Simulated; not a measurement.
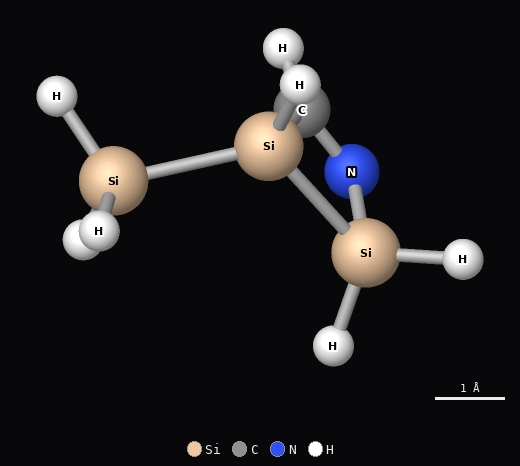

The input geometry (ball-and-stick view, seen at a tilt). Bond lengths as drawn: C–H 1.10 Å, C–N 1.28 Å, C–Si 1.92 Å, H–Si 1.49 Å, N–Si 1.79 Å and Si–Si 2.33 to 2.34 Å.

Molecular dynamics of CH7NSi3 (part 1 of 2)

- system: CH7NSi3, SMILES [SiH3][SiH]1C=N[SiH2]1
- method: RKS BLYP-d3bj/def2-SVP

The geometry comes from this level: PBE0-D4/def2-TZVP.

**Input file**
```yaml
crystal:
  periodic: [false, false, false]
  atoms:
    - {symbol: Si, position_ang: [-1.787905, 1.079037, 0.652501]}
    - {symbol: Si, position_ang: [0.215106, -0.122647, 0.777322]}
    - {symbol: C, position_ang: [1.618823, 0.560300, -0.346464]}
    - {symbol: N, position_ang: [1.851690, -0.268085, -1.298191]}
    - {symbol: Si, position_ang: [0.764153, -1.635568, -0.913047]}
    - {symbol: H, position_ang: [-1.679871, 2.378440, 1.369618]}
    - {symbol: H, position_ang: [-2.110156, 1.341922, -0.774977]}
    - {symbol: H, position_ang: [-2.892216, 0.287985, 1.259232]}
    - {symbol: H, position_ang: [0.581770, -0.366400, 2.203787]}
    - {symbol: H, position_ang: [2.176883, 1.505207, -0.299198]}
    - {symbol: H, position_ang: [-0.188350, -1.947024, -2.012051]}
    - {symbol: H, position_ang: [1.527173, -2.868470, -0.584432]}
basis:
  gaussian: {orbitals: def2-SVP}
hamiltonian: {xc: {name: BLYP}, dispersion: d3bj}
md: {timestep: 1 fs, n_steps: 30, ensemble: nvt_nose_hoover, temperature: 500, initial_velocities: maxwell_boltzmann, seed: 459}
```

Run on 4 threads of Arm Neoverse V1, 23 GiB of memory available, shared host.

Run as:
```bash
dft run in.yaml --threads 4 --pin off --events-out ev --progress --plain --max-ram 10444MiB
```

**What the program printed**
```
Functional definition: BLYP
  name "BLYP"
  cite "Becke, Phys. Rev. A 38, 3098 (1988) doi:10.1103/PhysRevA.38.3098"
  cite "Lee, Yang & Parr, Phys. Rev. B 37, 785 (1988) doi:10.1103/PhysRevB.37.785"
  parameter beta = 0.0042
  parameter a = 0.04918
  parameter b = 0.132
  parameter c = 0.2533
  parameter d = 0.349
  exchange = b88_x(beta = beta)
  correlation = lyp_c(a = a, b = b, c = c, d = d)
1324 factors; their error is unknown
mean field evaluation 1: about -26253.6032 eV, gradient 5.5e1 eV
mean field evaluation 2: about -26169.0482 eV, gradient 1.5e2 eV
mean field evaluation 4: about -26260.1348 eV, gradient 2.5e1 eV
mean field evaluation 8: about -26261.6062 eV, gradient 1.2e-1 eV
mean field evaluation 16: about -26261.4834 eV, gradient 2.1e-3 eV
mean field -26261.48343228 eV, -965.0917154635 hartree, gradient 3.5e-5 eV, S^2 0.000000; 0 other end points of the search recorded, 0 dependent functions left out
the calculation of the forces begins
reference -26261.48383071 eV, -965.0917301057 hartree; 31, 31 occupied and 86, 86 virtual orbitals, 1324 factors
md step     0: t =     0.00 fs  T =   500.0 K  F+E_penalty+E_count = -26262.21397031 eV  E_kin = 0.646300 eV  conserved = -26261.56767032 eV  (30 SCF iters)
these checks for a lower state are left out or cut short: starts, cluster_reference, orbital_swaps, neighbouring_geometries, increment
1324 factors; their error is unknown
mean field -26261.43363764 eV, -965.0898855441 hartree, gradient 2.2e-5 eV, S^2 0.000000; 0 other end points of the search recorded, 0 dependent functions left out
the calculation of the forces begins
reference -26261.43403587 eV, -965.0899001788 hartree; 31, 31 occupied and 86, 86 virtual orbitals, 1324 factors
md step     1: t =     1.00 fs  T =   463.5 K  F+E_penalty+E_count = -26262.16436340 eV  E_kin = 0.599121 eV  conserved = -26261.56524366 eV  (31 SCF iters, 3 dispersion substeps)
[... from here on the SCF iterations and repeated set-up lines of each step are left out, up to the last step ...]
md step     2: t =     2.00 fs  T =   408.3 K  F+E_penalty+E_count = -26262.09026308 eV  E_kin = 0.527749 eV  conserved = -26261.56252477 eV  (30 SCF iters, 3 dispersion substeps)
md step     3: t =     3.00 fs  T =   363.0 K  F+E_penalty+E_count = -26262.03168252 eV  E_kin = 0.469184 eV  conserved = -26261.56253510 eV  (31 SCF iters, 3 dispersion substeps)
md step     4: t =     4.00 fs  T =   330.1 K  F+E_penalty+E_count = -26261.99062983 eV  E_kin = 0.426749 eV  conserved = -26261.56396581 eV  (30 SCF iters, 3 dispersion substeps)
md step     5: t =     5.00 fs  T =   295.9 K  F+E_penalty+E_count = -26261.94678073 eV  E_kin = 0.382438 eV  conserved = -26261.56449795 eV  (30 SCF iters, 3 dispersion substeps)
md step     6: t =     6.00 fs  T =   253.2 K  F+E_penalty+E_count = -26261.89084525 eV  E_kin = 0.327293 eV  conserved = -26261.56379878 eV  (31 SCF iters, 3 dispersion substeps)
md step     7: t =     7.00 fs  T =   208.4 K  F+E_penalty+E_count = -26261.83168144 eV  E_kin = 0.269339 eV  conserved = -26261.56269528 eV  (31 SCF iters, 3 dispersion substeps)
md step     8: t =     8.00 fs  T =   172.7 K  F+E_penalty+E_count = -26261.78480518 eV  E_kin = 0.223227 eV  conserved = -26261.56204618 eV  (31 SCF iters, 3 dispersion substeps)
md step     9: t =     9.00 fs  T =   153.0 K  F+E_penalty+E_count = -26261.75939128 eV  E_kin = 0.197745 eV  conserved = -26261.56224099 eV  (30 SCF iters, 3 dispersion substeps)
md step    10: t =    10.00 fs  T =   147.2 K  F+E_penalty+E_count = -26261.75245447 eV  E_kin = 0.190236 eV  conserved = -26261.56295697 eV  (32 SCF iters, 3 dispersion substeps)
md step    11: t =    11.00 fs  T =   148.6 K  F+E_penalty+E_count = -26261.75431368 eV  E_kin = 0.192117 eV  conserved = -26261.56310496 eV  (32 SCF iters, 3 dispersion substeps)
md step    12: t =    12.00 fs  T =   157.9 K  F+E_penalty+E_count = -26261.76485465 eV  E_kin = 0.204120 eV  conserved = -26261.56184621 eV  (31 SCF iters, 3 dispersion substeps)
md step    13: t =    13.00 fs  T =   188.6 K  F+E_penalty+E_count = -26261.80327857 eV  E_kin = 0.243837 eV  conserved = -26261.56081445 eV  (31 SCF iters, 3 dispersion substeps)
md step    14: t =    14.00 fs  T =   249.1 K  F+E_penalty+E_count = -26261.88290459 eV  E_kin = 0.321970 eV  conserved = -26261.56267220 eV  (31 SCF iters, 3 dispersion substeps)
md step    15: t =    15.00 fs  T =   319.1 K  F+E_penalty+E_count = -26261.97612205 eV  E_kin = 0.412442 eV  conserved = -26261.56592880 eV  (31 SCF iters, 3 dispersion substeps)
md step    16: t =    16.00 fs  T =   364.5 K  F+E_penalty+E_count = -26262.03525641 eV  E_kin = 0.471113 eV  conserved = -26261.56703953 eV  (30 SCF iters, 3 dispersion substeps)
md step    17: t =    17.00 fs  T =   371.9 K  F+E_penalty+E_count = -26262.04251229 eV  E_kin = 0.480699 eV  conserved = -26261.56543411 eV  (31 SCF iters, 3 dispersion substeps)
md step    18: t =    18.00 fs  T =   357.4 K  F+E_penalty+E_count = -26262.02061390 eV  E_kin = 0.461970 eV  conserved = -26261.56300832 eV  (30 SCF iters, 3 dispersion substeps)
md step    19: t =    19.00 fs  T =   347.1 K  F+E_penalty+E_count = -26262.00546908 eV  E_kin = 0.448708 eV  conserved = -26261.56187084 eV  (31 SCF iters, 3 dispersion substeps)
md step    20: t =    20.00 fs  T =   354.0 K  F+E_penalty+E_count = -26262.01441537 eV  E_kin = 0.457566 eV  conserved = -26261.56273018 eV  (31 SCF iters, 3 dispersion substeps)
md step    21: t =    21.00 fs  T =   369.0 K  F+E_penalty+E_count = -26262.03496817 eV  E_kin = 0.477033 eV  conserved = -26261.56463946 eV  (31 SCF iters, 3 dispersion substeps)
md step    22: t =    22.00 fs  T =   371.4 K  F+E_penalty+E_count = -26262.03843919 eV  E_kin = 0.480043 eV  conserved = -26261.56597139 eV  (31 SCF iters, 3 dispersion substeps)
md step    23: t =    23.00 fs  T =   347.0 K  F+E_penalty+E_count = -26262.00537636 eV  E_kin = 0.448562 eV  conserved = -26261.56525974 eV  (31 SCF iters, 3 dispersion substeps)
md step    24: t =    24.00 fs  T =   304.7 K  F+E_penalty+E_count = -26261.94739441 eV  E_kin = 0.393871 eV  conserved = -26261.56278599 eV  (31 SCF iters, 3 dispersion substeps)
md step    25: t =    25.00 fs  T =   269.8 K  F+E_penalty+E_count = -26261.90037415 eV  E_kin = 0.348765 eV  conserved = -26261.56162173 eV  (31 SCF iters, 3 dispersion substeps)
md step    26: t =    26.00 fs  T =   254.5 K  F+E_penalty+E_count = -26261.88121142 eV  E_kin = 0.328972 eV  conserved = -26261.56297011 eV  (32 SCF iters, 3 dispersion substeps)
md step    27: t =    27.00 fs  T =   247.0 K  F+E_penalty+E_count = -26261.87170205 eV  E_kin = 0.319219 eV  conserved = -26261.56393330 eV  (32 SCF iters, 3 dispersion substeps)
md step    28: t =    28.00 fs  T =   236.5 K  F+E_penalty+E_count = -26261.85673008 eV  E_kin = 0.305736 eV  conserved = -26261.56317215 eV  (32 SCF iters, 3 dispersion substeps)
md step    29: t =    29.00 fs  T =   229.0 K  F+E_penalty+E_count = -26261.84526594 eV  E_kin = 0.296031 eV  conserved = -26261.56214702 eV  (32 SCF iters, 3 dispersion substeps)
these checks for a lower state are left out or cut short: starts, cluster_reference, orbital_swaps, neighbouring_geometries, increment
1324 factors; their error is unknown
mean field -26261.13374947 eV, -965.0788648574 hartree, gradient 2.5e-5 eV, S^2 0.000000; 0 other end points of the search recorded, 0 dependent functions left out
the calculation of the forces begins
reference -26261.13415349 eV, -965.0788797047 hartree; 31, 31 occupied and 86, 86 virtual orbitals, 1324 factors
1324 factors; their error is unknown
mean field evaluation 256: about -26170.8059 eV, gradient 1.5e2 eV
mean field -26261.13374947 eV, -965.0788648573 hartree, gradient 2.8e-5 eV, S^2 0.000000; 1 other end points of the search recorded, 0 dependent functions left out
the calculation of the forces begins
reference -26261.13415349 eV, -965.0788797047 hartree; 31, 31 occupied and 86, 86 virtual orbitals, 1324 factors
md step    30: t =    30.00 fs  T =   234.7 K  F+E_penalty+E_count = -26261.85182493 eV  E_kin = 0.303374 eV  conserved = -26261.56212843 eV  (31 SCF iters, 3 dispersion substeps)
```

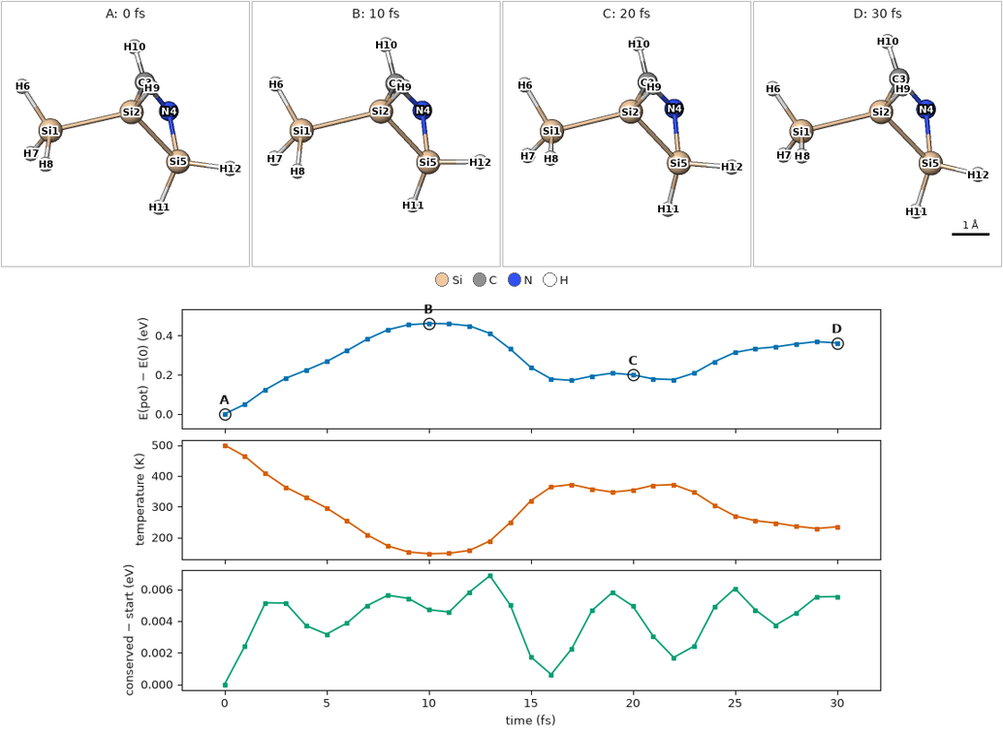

Frames of the molecular dynamics (ball-and-stick, seen at a tilt) above the curves, on which the letters mark them. The trajectory kept here has 31 frames over 30 fs. The temperature starts at 500 K, ranges from 147 to 500 K and averages 311 K over the second half. The potential energy ends 0.362 eV above its first value. The conserved quantity stays within 0.0069 eV. After an unweighted best fit of the last frame on the first, the root-mean-square displacement is 0.17 Å.

```
Total energy: -26261.85222895 eV, -965.1052684911 hartree
Atom 0 at    -1.854733     1.067062     0.706183 Å, force     0.074976    -0.261149     1.096312 eV/Å
Atom 1 at     0.180440    -0.061544     0.739857 Å, force     0.910492     0.143350    -0.347472 eV/Å
Atom 2 at     1.757425     0.606522    -0.374521 Å, force    -0.508312    -0.390151    -0.382287 eV/Å
Atom 3 at     1.984181    -0.334352    -1.265610 Å, force     0.138094     0.767496     0.199555 eV/Å
Atom 4 at     0.748106    -1.662776    -0.953666 Å, force    -0.118644     0.676265     0.932095 eV/Å
Atom 5 at    -1.811648     2.329911     1.476303 Å, force     0.178579     0.571098    -0.079604 eV/Å
Atom 6 at    -2.158021     1.286169    -0.717393 Å, force    -0.554778     0.021310    -0.351437 eV/Å
Atom 7 at    -2.785265     0.285774     1.636100 Å, force    -0.054606    -0.085394    -0.750767 eV/Å
Atom 8 at     0.534190    -0.365284     2.176247 Å, force     0.021992    -0.020318    -0.014434 eV/Å
Atom 9 at     2.340325     1.624617    -0.376978 Å, force    -0.562197    -1.425937     0.015811 eV/Å
Atom 10 at    -0.174974    -2.121181    -2.018613 Å, force    -0.127638     0.377608    -0.506051 eV/Å
Atom 11 at     1.252982    -2.948988    -0.452215 Å, force     0.602041    -0.374179     0.188281 eV/Å
Dipole moment:    -0.250736     0.039143     0.121821 e Å
```

**Trajectory as extended XYZ (Å, eV, eV/Å), 31 frames, from step=0 to step=30**
```
12
Properties=species:S:1:pos:R:3:forces:R:3 step=0 time_fs=0.0 energy=-26262.21397 temperature=500.0
Si   -1.7879    1.0790    0.6525    0.0238  -0.0205   0.0180
Si    0.2151   -0.1226    0.7773   -0.2441   0.0287   0.3489
C     1.6188    0.5603   -0.3465   -0.0864   0.5248   0.5301
N     1.8517   -0.2681   -1.2982    0.6311  -0.2676  -1.0351
Si    0.7642   -1.6356   -0.9130   -0.3563  -0.6587  -0.0493
H    -1.6799    2.3784    1.3696    0.0127   0.2247   0.1193
H    -2.1102    1.3419   -0.7750   -0.0554   0.0427  -0.2405
H    -2.8922    0.2880    1.2592   -0.2048  -0.1277   0.0988
H     0.5818   -0.3664    2.2038    0.0378  -0.0442   0.2525
H     2.1769    1.5052   -0.2992    0.2784   0.5577   0.0848
H    -0.1883   -1.9470   -2.0121   -0.1583  -0.0558  -0.1791
H     1.5272   -2.8685   -0.5844    0.1214  -0.2041   0.0516
12
Properties=species:S:1:pos:R:3:forces:R:3 step=1 time_fs=1.0 energy=-26262.16436 temperature=463.5
Si   -1.7881    1.0763    0.6554    0.3825   0.4857  -0.3205
Si    0.2155   -0.1182    0.7759   -0.3647  -0.0378   0.1740
C     1.6149    0.5556   -0.3490   -0.4108  -0.0529   0.5906
N     1.8589   -0.2724   -1.2987    0.6116  -0.1803  -0.9674
Si    0.7612   -1.6335   -0.9125   -0.1571  -0.8815  -0.0882
H    -1.6572    2.3916    1.3627   -0.0512   0.0402   0.0716
H    -2.1541    1.3433   -0.7675    0.0654   0.0375  -0.1707
H    -2.8746    0.2908    1.2212   -0.6425  -0.4236   0.4535
H     0.5850   -0.3667    2.1922    0.0680  -0.0649   0.3866
H     2.1552    1.4832   -0.2632    0.7150   1.1814   0.0060
H    -0.1670   -1.9351   -2.0396   -0.1374  -0.1009  -0.0979
H     1.5519   -2.8646   -0.5645   -0.0788  -0.0029  -0.0377
12
Properties=species:S:1:pos:R:3:forces:R:3 step=2 time_fs=2.0 energy=-26262.09026 temperature=408.3
Si   -1.7882    1.0738    0.6582    0.6548   0.9521  -0.6270
Si    0.2158   -0.1139    0.7746   -0.4746  -0.1216   0.0607
C     1.6107    0.5509   -0.3510   -0.4657  -0.2760   0.5830
N     1.8665   -0.2769   -1.2998    0.5661  -0.0401  -0.8268
Si    0.7582   -1.6316   -0.9120    0.0155  -1.0775  -0.1592
H    -1.6351    2.4051    1.3565   -0.1210  -0.1495   0.0224
H    -2.1974    1.3451   -0.7617    0.1968   0.0280  -0.0697
H    -2.8630    0.2896    1.1874   -0.9971  -0.6682   0.7445
H     0.5890   -0.3676    2.1843    0.0847  -0.0742   0.4582
H     2.1404    1.4725   -0.2272    0.9041   1.3890  -0.0758
H    -0.1469   -1.9241   -2.0681   -0.0963  -0.1354   0.0142
H     1.5759   -2.8607   -0.5450   -0.2673   0.1735  -0.1245
12
Properties=species:S:1:pos:R:3:forces:R:3 step=3 time_fs=3.0 energy=-26262.03168 temperature=363.0
Si   -1.7881    1.0715    0.6608    0.7138   1.2505  -0.8299
Si    0.2159   -0.1095    0.7732   -0.5651  -0.2244   0.0260
C     1.6061    0.5459   -0.3526   -0.1778   0.0023   0.5769
N     1.8745   -0.2814   -1.3015    0.4902   0.1350  -0.6256
Si    0.7552   -1.6302   -0.9115    0.1546  -1.2194  -0.2570
H    -1.6141    2.4172    1.3505   -0.1908  -0.3144  -0.0142
H    -2.2388    1.3471   -0.7566    0.3281   0.0160   0.0389
H    -2.8611    0.2820    1.1608   -1.1367  -0.7645   0.9088
H     0.5937   -0.3692    2.1808    0.0833  -0.0679   0.4504
H     2.1343    1.4750   -0.1919    0.7720   1.0501  -0.2187
H    -0.1278   -1.9145   -2.0965   -0.0489  -0.1617   0.1422
H     1.5974   -2.8552   -0.5266   -0.4229   0.2985  -0.1978
12
Properties=species:S:1:pos:R:3:forces:R:3 step=4 time_fs=4.0 energy=-26261.99063 temperature=330.1
Si   -1.7877    1.0697    0.6631    0.4994   1.3064  -0.8979
Si    0.2158   -0.1053    0.7719   -0.6286  -0.3423   0.0671
C     1.6013    0.5410   -0.3537    0.3246   0.5769   0.5872
N     1.8829   -0.2858   -1.3037    0.3820   0.3303  -0.3755
Si    0.7522   -1.6292   -0.9111    0.2618  -1.2917  -0.3700
H    -1.5949    2.4262    1.3444   -0.2541  -0.4328  -0.0297
H    -2.2771    1.3492   -0.7511    0.4479   0.0031   0.1344
H    -2.8700    0.2671    1.1429   -0.9962  -0.6610   0.9264
H     0.5993   -0.3715    2.1816    0.0626  -0.0457   0.3652
H     2.1355    1.4877   -0.1587    0.4419   0.3797  -0.4255
H    -0.1091   -1.9064   -2.1235   -0.0083  -0.1825   0.2687
H     1.6148   -2.8468   -0.5102   -0.5330   0.3597  -0.2504
12
Properties=species:S:1:pos:R:3:forces:R:3 step=5 time_fs=5.0 energy=-26261.94678 temperature=295.9
Si   -1.7872    1.0684    0.6652    0.0670   1.1385  -0.8529
Si    0.2156   -0.1011    0.7706   -0.6625  -0.4673   0.1631
C     1.5968    0.5365   -0.3544    0.8518   1.1285   0.5709
N     1.8915   -0.2900   -1.3061    0.2426   0.5325  -0.0907
Si    0.7493   -1.6286   -0.9109    0.3413  -1.2872  -0.4847
H    -1.5782    2.4312    1.3380   -0.3054  -0.4921  -0.0204
H    -2.3111    1.3514   -0.7443    0.5463  -0.0090   0.2017
H    -2.8885    0.2458    1.1338   -0.6274  -0.3910   0.8306
H     0.6054   -0.3742    2.1859    0.0261  -0.0115   0.2228
H     2.1410    1.5039   -0.1296    0.0960  -0.2945  -0.6396
H    -0.0905   -1.9000   -2.1479    0.0156  -0.2006   0.3774
H     1.6271   -2.8350   -0.4961   -0.5915   0.3539  -0.2781
12
Properties=species:S:1:pos:R:3:forces:R:3 step=6 time_fs=6.0 energy=-26261.89085 temperature=253.2
Si   -1.7866    1.0674    0.6669   -0.4524   0.8307  -0.7435
Si    0.2150   -0.0971    0.7694   -0.6698  -0.5902   0.2832
C     1.5930    0.5329   -0.3546    1.2881   1.4756   0.4911
N     1.9002   -0.2938   -1.3086    0.0776   0.7255   0.2096
Si    0.7466   -1.6285   -0.9108    0.3968  -1.2036  -0.5901
H    -1.5644    2.4314    1.3314   -0.3407  -0.4878   0.0142
H    -2.3399    1.3536   -0.7356    0.6159  -0.0187   0.2302
H    -2.9129    0.2208    1.1327   -0.1585  -0.0460   0.6802
H     0.6118   -0.3770    2.1923   -0.0199   0.0282   0.0535
H     2.1474    1.5174   -0.1066   -0.1584  -0.7777  -0.8054
H    -0.0717   -1.8956   -2.1687    0.0171  -0.2180   0.4557
H     1.6337   -2.8198   -0.4847   -0.5956   0.2820  -0.2788
12
Properties=species:S:1:pos:R:3:forces:R:3 step=7 time_fs=7.0 energy=-26261.83168 temperature=208.4
Si   -1.7862    1.0667    0.6683   -0.9345   0.4704  -0.6098
Si    0.2143   -0.0933    0.7682   -0.6565  -0.7020   0.3956
C     1.5902    0.5306   -0.3544    1.5953   1.5851   0.3454
N     1.9091   -0.2972   -1.3109   -0.1045   0.8913   0.5021
Si    0.7440   -1.6288   -0.9109    0.4300  -1.0428  -0.6787
H    -1.5539    2.4269    1.3249   -0.3583  -0.4214   0.0724
H    -2.3628    1.3555   -0.7246    0.6523  -0.0242   0.2139
H    -2.9389    0.1954    1.1382    0.2882   0.2846   0.5239
H     0.6180   -0.3796    2.1992   -0.0678   0.0665  -0.1114
H     2.1522    1.5234   -0.0913   -0.2928  -1.0199  -0.8972
H    -0.0528   -1.8932   -2.1852   -0.0062  -0.2358   0.4951
H     1.6346   -2.8019   -0.4760   -0.5453   0.1481  -0.2513
12
Properties=species:S:1:pos:R:3:forces:R:3 step=8 time_fs=8.0 energy=-26261.78480 temperature=172.7
Si   -1.7861    1.0662    0.6696   -1.3071   0.1141  -0.4704
Si    0.2133   -0.0898    0.7672   -0.6283  -0.7949   0.4746
C     1.5887    0.5294   -0.3539    1.7633   1.4788   0.1501
N     1.9178   -0.2999   -1.3129   -0.2932   1.0136   0.7648
Si    0.7415   -1.6294   -0.9113    0.4429  -0.8124  -0.7455
H    -1.5467    2.4185    1.3191   -0.3580  -0.3003   0.1499
H    -2.3794    1.3572   -0.7116    0.6533  -0.0237   0.1501
H    -2.9621    0.1727    1.1486    0.6427   0.5487   0.3873
H     0.6235   -0.3815    2.2051   -0.1107   0.0975  -0.2467
H     2.1543    1.5196   -0.0846   -0.3077  -1.0269  -0.9089
H    -0.0339   -1.8931   -2.1969   -0.0533  -0.2545   0.4913
H     1.6303   -2.7825   -0.4696   -0.4438  -0.0400  -0.1966
```

Run time: the run behind this (12 atoms in its input) took 40 s of wall time on 4 threads of Arm Neoverse V1. The machine was shared, and the program was a development build.
